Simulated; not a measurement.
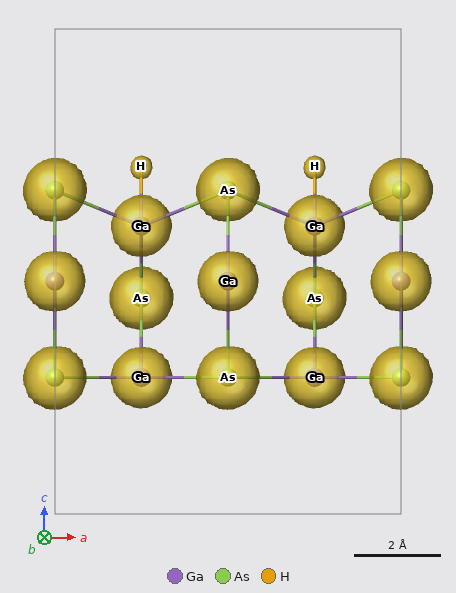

Figure. Ga3As3H (slab). Isosurface of the valence charge density (pseudo) at 1 e/Å³ (yellow), seen along the b axis. Sticks mark near contacts.

A point of a scan over the structure, not its minimum; not relaxed (largest force 1.1 eV/Å); PAW files of the earlier set (soft_1); the program warned that a starting moment wasn't kept; spin-polarised, but the moments vanished.

Theory: DFT PBE, scalar-relativistic, plane waves, PAW.

In a PAW calculation such maps are meaningful between the atoms, not at the nuclei.

```
CELL_PARAMETERS angstrom
4.06296 0.00000 0.00000
0.00000 5.74589 0.00000
0.00000 0.00000 19.89244
ATOMIC_POSITIONS crystal
Ga 0.50000 0.50000 0.20108
As 0.00000 0.25000 0.20108
Ga 0.00000 0.06360 0.31462
As 0.50000 0.80956 0.29456
Ga 0.50000 0.48779 0.37962
As 0.00000 0.28941 0.42189
H 0.50000 0.62274 0.45114
```

Question: How is the density connected at this value?

Answer: At this value the density breaks into separate islands; it holds about 70 % of the electrons treated as valence (semicore included). It bridges none of the near contacts. It is pinched off along the sampled Ga–H (1.62 Å), Ga–As (2.48 Å), Ga–As (2.53 Å) and Ga–As (2.57 Å) contacts. On the grid the lowest density along these lines, outside the cores, is 0.68 e/Å³ (Ga–H, 1.62 Å), 0.44 e/Å³ (Ga–As, 2.48 Å), 0.41 e/Å³ (Ga–As, 2.53 Å) and 0.37 e/Å³ (Ga–As, 2.57 Å).

Question: Does the calculation make it a metal, or give it a gap?

Answer: It is metallic or semimetallic at this level of theory: no gap opens.

Cost: a run of the PBE relaxation behind this (7 atoms in its input) took 42 s on 4 threads of Intel Xeon 6975P-C (Granite Rapids), with a peak memory of 1.2 GiB. Launch command: `dft run input.yaml --threads 4 --pin off --max-ram 12288MiB --backend cpu --events-out ev --progress --plain --runs-dir out`. The host was shared, so the time is rough. The program was a development build.
